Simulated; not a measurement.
# ZrCl (quartet): PBE, BLYP, r2SCAN, B97M-V, PBE0 over vertical spin and charge gaps, def2-QZVPP

How well do these functionals follow the top wave-function level for ZrCl (quartet) over vertical spin and charge gaps?

The runs use an electronic-structure code, Gaussian basis; def2-QZVPP, all electrons in the functionals.

Plan: PBE, BLYP, r2SCAN, B97M-V, PBE0, at charge 0, quartet; charge 0, doublet; charge 0, sextet; charge 1, triplet; charge 1, quintet.

## (1) What is computed

The geometry is a PBE0/def2-TZVP stationary point (not a proven minimum). No spin-orbit coupling is included. Elements past krypton take def2 core potentials.

2 atoms, charge 0, spin multiplicity 4.

Atoms are counted from 1 here; the program's logs count them from 0.

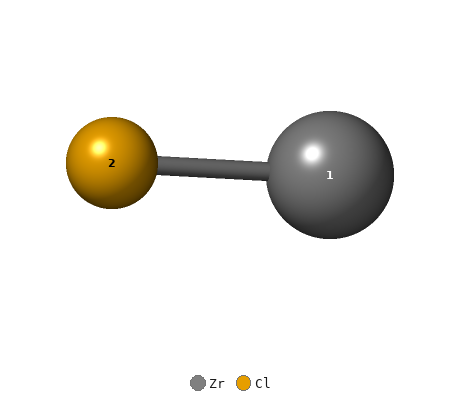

The structure; zirconium grey, chlorine amber; atoms are numbered from 1 in the order of the file.

No dispersion term is added; B97M-V holds VV10 nonlocal correlation.

The geometry shown and the zero of energy belong to the point charge 0, quartet. The yardstick, UCCSD(T), and other wave-function levels (R restricted, U unrestricted, valence and pair active spaces) come from earlier runs.

## (2) PBE, charge 0, quartet

in.yaml reads:

```yaml
crystal:
  periodic: [false, false, false]
  atoms:
    - {symbol: Zr, position_ang: [0.000000, 0.000000, 0.000000]}
    - {symbol: Cl, position_ang: [0.000000, 0.000000, 2.344575]}
basis:
  gaussian: {orbitals: "def2-QZVPP.json"}
magnetization: {spin_polarized: true, initial_magnetization: 3}
hamiltonian: {xc: {name: PBE}}
output: {orbitals: {seedname: orbitals}}
```

Launch:

```
> dft run in.yaml --threads 2 --pin off --events-out ev --progress --plain --max-ram 24576MiB --backend cuda --devices 0, --max-vram 18GiB
```

The log of the run:

```text
Functional definition: PBE
  name "PBE"
  cite "Perdew, Burke & Ernzerhof, Phys. Rev. Lett. 77, 3865 (1996) doi:10.1103/PhysRevLett.77.3865"
  parent pbe
  parameter kappa = 0.804
  parameter beta = 0.06672455060314922
  exchange = pbe_x(kappa = kappa, mu = beta*pi^2/3)
  correlation = pbe_c(beta = beta)
700 factors; their error is unknown
mean field evaluation 1: about -13795.5619 eV, gradient 2.0e1 eV
mean field evaluation 2: about -13785.0729 eV, gradient 3.9e1 eV
mean field evaluation 4: about -13797.6657 eV, gradient 5.3e0 eV
mean field evaluation 8: about -13797.8131 eV, gradient 7.4e-2 eV
mean field evaluation 16: about -13797.8132 eV, gradient 5.3e-4 eV
mean field evaluation 32: about -13797.8960 eV, gradient 4.9e-6 eV
mean field evaluation 64: about -13796.8334 eV, gradient 7.6e0 eV
mean field evaluation 96: about -13797.7367 eV, gradient 2.0e-3 eV
mean field evaluation 128: about -13797.1412 eV, gradient 5.3e-1 eV
mean field evaluation 160: about -13797.8857 eV, gradient 1.0e0 eV
mean field evaluation 192: about -13797.7971 eV, gradient 1.0e0 eV
mean field -13797.89599437 eV, -507.0633252434 hartree, gradient 5.1e-6 eV, S^2 3.754538; 20 other end points of the search recorded, 0 dependent functions left out
reference -13797.89603651 eV, -507.0633267920 hartree; 16, 13 occupied and 135, 138 virtual orbitals, 700 factors
Total energy: -13797.89603651 eV, -507.0633267920 hartree
```

Run time: 24 s. Hardware: 1 × H100 (card shared with other runs) with 2 threads of AMD EPYC 7R13, shared host; peak host memory 0.8 GiB.

From the report: ⟨S²⟩ of the determinant 3.755 (pure quartet: 3.75).

## (3) PBE, charge 0, doublet

in.yaml: that of step 2 with these lines changed.

```diff
@@ -7,3 +7,3 @@
   gaussian: {orbitals: "def2-QZVPP.json"}
-magnetization: {spin_polarized: true, initial_magnetization: 3}
+magnetization: {spin_polarized: true, initial_magnetization: 1}
 hamiltonian: {xc: {name: PBE}}
```

Same command.

The log of the run (excerpt; [...] marks lines left out):

```text
Functional definition: PBE
  name "PBE"
  cite "Perdew, Burke & Ernzerhof, Phys. Rev. Lett. 77, 3865 (1996) doi:10.1103/PhysRevLett.77.3865"
  parent pbe
[...]
700 factors; their error is unknown
[...]
mean field -13797.79400573 eV, -507.0595772299 hartree, gradient 8.9e-6 eV, S^2 1.433137; 18 other end points of the search recorded, 0 dependent functions left out
reference -13797.79404119 eV, -507.0595785329 hartree; 15, 14 occupied and 136, 137 virtual orbitals, 700 factors
Total energy: -13797.79404119 eV, -507.0595785329 hartree
```

Wall time 38 s (1 × H100 (card shared with other runs) with 2 threads of AMD EPYC 7R13, shared host); peak host memory 0.81 GiB.

From the report: ⟨S²⟩ of the determinant 1.433 (pure doublet: 0.75). The determinant is far from a pure spin state, so its energy mixes those of several spin states (harmless only where they are near-degenerate, as at dissociation).

From charge 0, quartet: +9.8 kJ/mol.

## (4) PBE, charge 0, sextet

in.yaml: that of step 3 with these lines changed.

```diff
@@ -7,3 +7,3 @@
   gaussian: {orbitals: "def2-QZVPP.json"}
-magnetization: {spin_polarized: true, initial_magnetization: 1}
+magnetization: {spin_polarized: true, initial_magnetization: 5}
 hamiltonian: {xc: {name: PBE}}
```

Launched as before.

The log of the run (excerpt; [...] marks lines left out):

```text
Functional definition: PBE
  name "PBE"
  cite "Perdew, Burke & Ernzerhof, Phys. Rev. Lett. 77, 3865 (1996) doi:10.1103/PhysRevLett.77.3865"
  parent pbe
[...]
700 factors; their error is unknown
[...]
mean field -13792.16575390 eV, -506.8527427899 hartree, gradient 1.9e-6 eV, S^2 8.754537; 11 other end points of the search recorded, 0 dependent functions left out
reference -13792.16580443 eV, -506.8527446471 hartree; 17, 12 occupied and 134, 139 virtual orbitals, 700 factors
Total energy: -13792.16580443 eV, -506.8527446471 hartree
```

Run time: 13 s. Hardware: 1 × H100 (card shared with other runs) with 2 threads of AMD EPYC 7R13, shared host; peak host memory 0.82 GiB.

From the report: ⟨S²⟩ of the determinant 8.755 (pure sextet: 8.75).

From charge 0, quartet: +552.9 kJ/mol.

## (5) PBE, charge 1, triplet

in.yaml: that of step 4 with these lines changed.

```diff
@@ -7,3 +7,4 @@
   gaussian: {orbitals: "def2-QZVPP.json"}
-magnetization: {spin_polarized: true, initial_magnetization: 5}
+total_charge: 1
+magnetization: {spin_polarized: true, initial_magnetization: 2}
 hamiltonian: {xc: {name: PBE}}
```

Same command.

The log of the run (excerpt; [...] marks lines left out):

```text
Functional definition: PBE
  name "PBE"
  cite "Perdew, Burke & Ernzerhof, Phys. Rev. Lett. 77, 3865 (1996) doi:10.1103/PhysRevLett.77.3865"
  parent pbe
[...]
700 factors; their error is unknown
[...]
mean field -13791.23113548 eV, -506.8183961966 hartree, gradient 1.0e-5 eV, S^2 2.007201; 14 other end points of the search recorded, 0 dependent functions left out
reference -13791.23118050 eV, -506.8183978513 hartree; 15, 13 occupied and 136, 138 virtual orbitals, 700 factors
Total energy: -13791.23118050 eV, -506.8183978513 hartree
```

Wall time 37 s (1 × H100 (card shared with other runs) with 2 threads of AMD EPYC 7R13, shared host); peak host memory 0.78 GiB.

From the report: ⟨S²⟩ of the determinant 2.007 (pure triplet: 2.00).

From charge 0, quartet: +643.1 kJ/mol.

## (6) PBE, charge 1, quintet

in.yaml: that of step 5 with these lines changed.

```diff
@@ -8,3 +8,3 @@
 total_charge: 1
-magnetization: {spin_polarized: true, initial_magnetization: 2}
+magnetization: {spin_polarized: true, initial_magnetization: 4}
 hamiltonian: {xc: {name: PBE}}
```

Same command.

The log of the run (excerpt; [...] marks lines left out):

```text
Functional definition: PBE
  name "PBE"
  cite "Perdew, Burke & Ernzerhof, Phys. Rev. Lett. 77, 3865 (1996) doi:10.1103/PhysRevLett.77.3865"
  parent pbe
[...]
700 factors; their error is unknown
[...]
mean field -13786.67965316 eV, -506.6511323064 hartree, gradient 8.5e-6 eV, S^2 6.004506; 8 other end points of the search recorded, 0 dependent functions left out
reference -13786.67970188 eV, -506.6511340970 hartree; 16, 12 occupied and 135, 139 virtual orbitals, 700 factors
Total energy: -13786.67970188 eV, -506.6511340970 hartree
```

Wall time 17 s (1 × H100 (card shared with other runs) with 2 threads of AMD EPYC 7R13, shared host); peak host memory 0.79 GiB.

From the report: ⟨S²⟩ of the determinant 6.005 (pure quintet: 6.00).

From charge 0, quartet: +1082.2 kJ/mol.

## (7) BLYP, charge 0, quartet

in.yaml reads:

```yaml
crystal:
  periodic: [false, false, false]
  atoms:
    - {symbol: Zr, position_ang: [0.000000, 0.000000, 0.000000]}
    - {symbol: Cl, position_ang: [0.000000, 0.000000, 2.344575]}
basis:
  gaussian: {orbitals: "def2-QZVPP.json"}
magnetization: {spin_polarized: true, initial_magnetization: 3}
hamiltonian: {xc: {name: BLYP}}
```

The command is unchanged.

The log of the run (excerpt; [...] marks lines left out):

```text
Functional definition: BLYP
  name "BLYP"
  cite "Becke, Phys. Rev. A 38, 3098 (1988) doi:10.1103/PhysRevA.38.3098"
  cite "Lee, Yang & Parr, Phys. Rev. B 37, 785 (1988) doi:10.1103/PhysRevB.37.785"
[...]
700 factors; their error is unknown
[...]
mean field -13801.88076468 eV, -507.2097628513 hartree, gradient 7.9e-6 eV, S^2 3.752291; 17 other end points of the search recorded, 0 dependent functions left out
reference -13801.88101572 eV, -507.2097720769 hartree; 16, 13 occupied and 135, 138 virtual orbitals, 700 factors
Total energy: -13801.88101572 eV, -507.2097720769 hartree
```

Run time: 19 s. Hardware: 1 × H100 (card shared with other runs) with 2 threads of AMD EPYC 7R13, shared host; peak host memory 0.8 GiB.

From the report: ⟨S²⟩ of the determinant 3.752 (pure quartet: 3.75).

## (8) BLYP, charge 0, doublet

in.yaml: that of step 7 with these lines changed.

```diff
@@ -7,3 +7,3 @@
   gaussian: {orbitals: "def2-QZVPP.json"}
-magnetization: {spin_polarized: true, initial_magnetization: 3}
+magnetization: {spin_polarized: true, initial_magnetization: 1}
 hamiltonian: {xc: {name: BLYP}}
```

Same command.

The log of the run (excerpt; [...] marks lines left out):

```text
Functional definition: BLYP
  name "BLYP"
  cite "Becke, Phys. Rev. A 38, 3098 (1988) doi:10.1103/PhysRevA.38.3098"
  cite "Lee, Yang & Parr, Phys. Rev. B 37, 785 (1988) doi:10.1103/PhysRevB.37.785"
[...]
700 factors; their error is unknown
[...]
mean field -13801.94759178 eV, -507.2122187019 hartree, gradient 5.4e-6 eV, S^2 1.271427; 32 other end points of the search recorded, 0 dependent functions left out
reference -13801.94783244 eV, -507.2122275459 hartree; 15, 14 occupied and 136, 137 virtual orbitals, 700 factors
Total energy: -13801.94783244 eV, -507.2122275459 hartree
```

Run time: 35 s. Hardware: 1 × H100 (card shared with other runs) with 2 threads of AMD EPYC 7R13, shared host; peak host memory 0.8 GiB.

From the report: ⟨S²⟩ of the determinant 1.271 (pure doublet: 0.75). The determinant is far from a pure spin state, so its energy mixes those of several spin states (harmless only where they are near-degenerate, as at dissociation).

From charge 0, quartet: -6.4 kJ/mol.

## (9) BLYP, charge 0, sextet

in.yaml: that of step 8 with these lines changed.

```diff
@@ -7,3 +7,3 @@
   gaussian: {orbitals: "def2-QZVPP.json"}
-magnetization: {spin_polarized: true, initial_magnetization: 1}
+magnetization: {spin_polarized: true, initial_magnetization: 5}
 hamiltonian: {xc: {name: BLYP}}
```

The command is unchanged.

The log of the run (excerpt; [...] marks lines left out):

```text
Functional definition: BLYP
  name "BLYP"
  cite "Becke, Phys. Rev. A 38, 3098 (1988) doi:10.1103/PhysRevA.38.3098"
  cite "Lee, Yang & Parr, Phys. Rev. B 37, 785 (1988) doi:10.1103/PhysRevB.37.785"
[...]
700 factors; their error is unknown
[...]
mean field -13796.01818903 eV, -506.9943171700 hartree, gradient 5.2e-6 eV, S^2 8.753296; 18 other end points of the search recorded, 0 dependent functions left out
reference -13796.01845623 eV, -506.9943269893 hartree; 17, 12 occupied and 134, 139 virtual orbitals, 700 factors
Total energy: -13796.01845623 eV, -506.9943269893 hartree
```

It took 21 s on 1 × H100 (card shared with other runs) with 2 threads of AMD EPYC 7R13, shared host; peak host memory 0.8 GiB.

From the report: ⟨S²⟩ of the determinant 8.753 (pure sextet: 8.75).

From charge 0, quartet: +565.7 kJ/mol.

## (10) BLYP, charge 1, triplet

in.yaml: that of step 9 with these lines changed.

```diff
@@ -7,3 +7,4 @@
   gaussian: {orbitals: "def2-QZVPP.json"}
-magnetization: {spin_polarized: true, initial_magnetization: 5}
+total_charge: 1
+magnetization: {spin_polarized: true, initial_magnetization: 2}
 hamiltonian: {xc: {name: BLYP}}
```

Same command.

The log of the run (excerpt; [...] marks lines left out):

```text
Functional definition: BLYP
  name "BLYP"
  cite "Becke, Phys. Rev. A 38, 3098 (1988) doi:10.1103/PhysRevA.38.3098"
  cite "Lee, Yang & Parr, Phys. Rev. B 37, 785 (1988) doi:10.1103/PhysRevB.37.785"
[...]
700 factors; their error is unknown
[...]
mean field -13795.41998049 eV, -506.9723334113 hartree, gradient 9.6e-6 eV, S^2 2.003768; 13 other end points of the search recorded, 0 dependent functions left out
reference -13795.42025045 eV, -506.9723433322 hartree; 15, 13 occupied and 136, 138 virtual orbitals, 700 factors
Total energy: -13795.42025045 eV, -506.9723433322 hartree
```

Wall time 31 s (1 × H100 (card shared with other runs) with 2 threads of AMD EPYC 7R13, shared host); peak host memory 0.79 GiB.

From the report: ⟨S²⟩ of the determinant 2.004 (pure triplet: 2.00).

From charge 0, quartet: +623.4 kJ/mol.

## (11) BLYP, charge 1, quintet

in.yaml: that of step 10 with these lines changed.

```diff
@@ -8,3 +8,3 @@
 total_charge: 1
-magnetization: {spin_polarized: true, initial_magnetization: 2}
+magnetization: {spin_polarized: true, initial_magnetization: 4}
 hamiltonian: {xc: {name: BLYP}}
```

The command is unchanged.

The log of the run (excerpt; [...] marks lines left out):

```text
Functional definition: BLYP
  name "BLYP"
  cite "Becke, Phys. Rev. A 38, 3098 (1988) doi:10.1103/PhysRevA.38.3098"
  cite "Lee, Yang & Parr, Phys. Rev. B 37, 785 (1988) doi:10.1103/PhysRevB.37.785"
[...]
700 factors; their error is unknown
[...]
mean field -13790.78780529 eV, -506.8021041126 hartree, gradient 6.9e-6 eV, S^2 6.003362; 16 other end points of the search recorded, 0 dependent functions left out
reference -13790.78807725 eV, -506.8021141069 hartree; 16, 12 occupied and 135, 139 virtual orbitals, 700 factors
Total energy: -13790.78807725 eV, -506.8021141069 hartree
```

Wall time 31 s (1 × H100 (card shared with other runs) with 2 threads of AMD EPYC 7R13, shared host); peak host memory 0.79 GiB.

From the report: ⟨S²⟩ of the determinant 6.003 (pure quintet: 6.00).

From charge 0, quartet: +1070.3 kJ/mol.

## (12) r2SCAN, charge 0, quartet

in.yaml reads:

```yaml
crystal:
  periodic: [false, false, false]
  atoms:
    - {symbol: Zr, position_ang: [0.000000, 0.000000, 0.000000]}
    - {symbol: Cl, position_ang: [0.000000, 0.000000, 2.344575]}
basis:
  gaussian: {orbitals: "def2-QZVPP.json"}
magnetization: {spin_polarized: true, initial_magnetization: 3}
hamiltonian: {xc: {name: r2SCAN}}
```

The command is unchanged.

The log of the run (excerpt; [...] marks lines left out):

```text
Functional definition: r2SCAN
  name "r2SCAN"
  cite "Furness, Kaplan, Ning, Perdew & Sun, J. Phys. Chem. Lett. 11, 8208 (2020) doi:10.1021/acs.jpclett.0c02405"
  cite "Furness, Kaplan, Ning, Perdew & Sun, J. Phys. Chem. Lett. 11, 9248 (2020) doi:10.1021/acs.jpclett.0c03077"
  parent r2scan
[...]
700 factors; their error is unknown
[...]
mean field -13802.64483894 eV, -507.2378420622 hartree, gradient 5.1e-6 eV, S^2 3.756470; 13 other end points of the search recorded, 0 dependent functions left out
reference -13802.64486034 eV, -507.2378428487 hartree; 16, 13 occupied and 135, 138 virtual orbitals, 700 factors
Total energy: -13802.64486034 eV, -507.2378428487 hartree
```

Wall time 15 s (1 × H100 (card shared with other runs) with 2 threads of AMD EPYC 7R13, shared host); peak host memory 0.84 GiB.

From the report: ⟨S²⟩ of the determinant 3.756 (pure quartet: 3.75).

## (13) r2SCAN, charge 0, doublet

in.yaml: that of step 12 with these lines changed.

```diff
@@ -7,3 +7,3 @@
   gaussian: {orbitals: "def2-QZVPP.json"}
-magnetization: {spin_polarized: true, initial_magnetization: 3}
+magnetization: {spin_polarized: true, initial_magnetization: 1}
 hamiltonian: {xc: {name: r2SCAN}}
```

The command is unchanged.

The log of the run (excerpt; [...] marks lines left out):

```text
Functional definition: r2SCAN
  name "r2SCAN"
  cite "Furness, Kaplan, Ning, Perdew & Sun, J. Phys. Chem. Lett. 11, 8208 (2020) doi:10.1021/acs.jpclett.0c02405"
  cite "Furness, Kaplan, Ning, Perdew & Sun, J. Phys. Chem. Lett. 11, 9248 (2020) doi:10.1021/acs.jpclett.0c03077"
  parent r2scan
[...]
700 factors; their error is unknown
[...]
mean field -13802.45283339 eV, -507.2307859886 hartree, gradient 1.1e-5 eV, S^2 1.558622; 19 other end points of the search recorded, 0 dependent functions left out
reference -13802.45285881 eV, -507.2307869226 hartree; 15, 14 occupied and 136, 137 virtual orbitals, 700 factors
Total energy: -13802.45285881 eV, -507.2307869226 hartree
```

Run time: 34 s. Hardware: 1 × H100 (card shared with other runs) with 2 threads of AMD EPYC 7R13, shared host; peak host memory 0.86 GiB.

From the report: ⟨S²⟩ of the determinant 1.559 (pure doublet: 0.75). The determinant is far from a pure spin state, so its energy mixes those of several spin states (harmless only where they are near-degenerate, as at dissociation).

From charge 0, quartet: +18.5 kJ/mol.

## (14) r2SCAN, charge 0, sextet

in.yaml: that of step 13 with these lines changed.

```diff
@@ -7,3 +7,3 @@
   gaussian: {orbitals: "def2-QZVPP.json"}
-magnetization: {spin_polarized: true, initial_magnetization: 1}
+magnetization: {spin_polarized: true, initial_magnetization: 5}
 hamiltonian: {xc: {name: r2SCAN}}
```

Launched as before.

The log of the run (excerpt; [...] marks lines left out):

```text
Functional definition: r2SCAN
  name "r2SCAN"
  cite "Furness, Kaplan, Ning, Perdew & Sun, J. Phys. Chem. Lett. 11, 8208 (2020) doi:10.1021/acs.jpclett.0c02405"
  cite "Furness, Kaplan, Ning, Perdew & Sun, J. Phys. Chem. Lett. 11, 9248 (2020) doi:10.1021/acs.jpclett.0c03077"
  parent r2scan
[...]
700 factors; their error is unknown
[...]
mean field -13796.90252567 eV, -507.0268159418 hartree, gradient 2.8e-6 eV, S^2 8.759300; 14 other end points of the search recorded, 0 dependent functions left out
reference -13796.90255240 eV, -507.0268169242 hartree; 17, 12 occupied and 134, 139 virtual orbitals, 700 factors
Total energy: -13796.90255240 eV, -507.0268169242 hartree
```

Run time: 31 s. Hardware: 1 × H100 (card shared with other runs) with 2 threads of AMD EPYC 7R13, shared host; peak host memory 0.85 GiB.

From the report: ⟨S²⟩ of the determinant 8.759 (pure sextet: 8.75).

From charge 0, quartet: +554.0 kJ/mol.

## (15) r2SCAN, charge 1, triplet

in.yaml: that of step 14 with these lines changed.

```diff
@@ -7,3 +7,4 @@
   gaussian: {orbitals: "def2-QZVPP.json"}
-magnetization: {spin_polarized: true, initial_magnetization: 5}
+total_charge: 1
+magnetization: {spin_polarized: true, initial_magnetization: 2}
 hamiltonian: {xc: {name: r2SCAN}}
```

Launched as before.

The log of the run (excerpt; [...] marks lines left out):

```text
Functional definition: r2SCAN
  name "r2SCAN"
  cite "Furness, Kaplan, Ning, Perdew & Sun, J. Phys. Chem. Lett. 11, 8208 (2020) doi:10.1021/acs.jpclett.0c02405"
  cite "Furness, Kaplan, Ning, Perdew & Sun, J. Phys. Chem. Lett. 11, 9248 (2020) doi:10.1021/acs.jpclett.0c03077"
  parent r2scan
[...]
700 factors; their error is unknown
[...]
mean field -13795.91722401 eV, -506.9906067739 hartree, gradient 4.8e-6 eV, S^2 2.009994; 16 other end points of the search recorded, 0 dependent functions left out
reference -13795.91724139 eV, -506.9906074127 hartree; 15, 13 occupied and 136, 138 virtual orbitals, 700 factors
Total energy: -13795.91724139 eV, -506.9906074127 hartree
```

It took 29 s on 1 × H100 (card shared with other runs) with 2 threads of AMD EPYC 7R13, shared host; peak host memory 0.85 GiB.

From the report: ⟨S²⟩ of the determinant 2.010 (pure triplet: 2.00).

From charge 0, quartet: +649.1 kJ/mol.

## (16) r2SCAN, charge 1, quintet

in.yaml: that of step 15 with these lines changed.

```diff
@@ -8,3 +8,3 @@
 total_charge: 1
-magnetization: {spin_polarized: true, initial_magnetization: 2}
+magnetization: {spin_polarized: true, initial_magnetization: 4}
 hamiltonian: {xc: {name: r2SCAN}}
```

Launched as before.

The log of the run (excerpt; [...] marks lines left out):

```text
Functional definition: r2SCAN
  name "r2SCAN"
  cite "Furness, Kaplan, Ning, Perdew & Sun, J. Phys. Chem. Lett. 11, 8208 (2020) doi:10.1021/acs.jpclett.0c02405"
  cite "Furness, Kaplan, Ning, Perdew & Sun, J. Phys. Chem. Lett. 11, 9248 (2020) doi:10.1021/acs.jpclett.0c03077"
  parent r2scan
[...]
700 factors; their error is unknown
[...]
mean field -13791.50369031 eV, -506.8284124018 hartree, gradient 1.6e-6 eV, S^2 6.008941; 30 other end points of the search recorded, 0 dependent functions left out
reference -13791.50371040 eV, -506.8284131401 hartree; 16, 12 occupied and 135, 139 virtual orbitals, 700 factors
Total energy: -13791.50371040 eV, -506.8284131401 hartree
```

Run time: 59 s. Hardware: 1 × H100 (card shared with other runs) with 2 threads of AMD EPYC 7R13, shared host; peak host memory 0.85 GiB.

From the report: ⟨S²⟩ of the determinant 6.009 (pure quintet: 6.00).

From charge 0, quartet: +1075.0 kJ/mol.

## (17) B97M-V, charge 0, quartet

in.yaml reads:

```yaml
crystal:
  periodic: [false, false, false]
  atoms:
    - {symbol: Zr, position_ang: [0.000000, 0.000000, 0.000000]}
    - {symbol: Cl, position_ang: [0.000000, 0.000000, 2.344575]}
basis:
  gaussian: {orbitals: "def2-QZVPP.json"}
magnetization: {spin_polarized: true, initial_magnetization: 3}
hamiltonian: {xc: {name: B97M-V}}
```

Same command.

The log of the run (excerpt; [...] marks lines left out):

```text
Functional definition: B97M-V
  name "B97M-V"
  cite "Mardirossian & Head-Gordon, J. Chem. Phys. 142, 074111 (2015) doi:10.1063/1.4907719"
  cite "Becke, J. Chem. Phys. 107, 8554 (1997) doi:10.1063/1.475007"
  cite "Vydrov & Van Voorhis, J. Chem. Phys. 133, 244103 (2010) doi:10.1063/1.3521275"
  # Of w^i u^j: cxij and so on, Table III.
[...]
  gx(w, u) = cx00 + cx01*u + cx02*u^2 + (cx10 + cx11*u)*w
  gss(w, u) = css00 + css02*u^2 + css10*w + (css32*w^3 + css42*w^4)*u^2
  gos(w, u) = cos00 + cos01*u + cos03*u^3 + cos10*w + cos32*w^3*u^2
[...]
      + integral(e_c_pw_mod_opposite_spin*gos(b97_w_opposite, b97_u_opposite)) + vv10(b, c)
700 factors; their error is unknown
[...]
mean field -13799.77486499 eV, -507.1323724651 hartree, gradient 1.4e-5 eV, S^2 3.757888; 18 other end points of the search recorded, 0 dependent functions left out
reference -13799.77492589 eV, -507.1323747030 hartree; 16, 13 occupied and 135, 138 virtual orbitals, 700 factors
Total energy: -13799.77492589 eV, -507.1323747030 hartree
```

Run time: 25 s. Hardware: 1 × H100 (card shared with other runs) with 2 threads of AMD EPYC 7R13, shared host; peak host memory 0.95 GiB.

From the report: ⟨S²⟩ of the determinant 3.758 (pure quartet: 3.75).

(Part 1 of 2 ends here.)
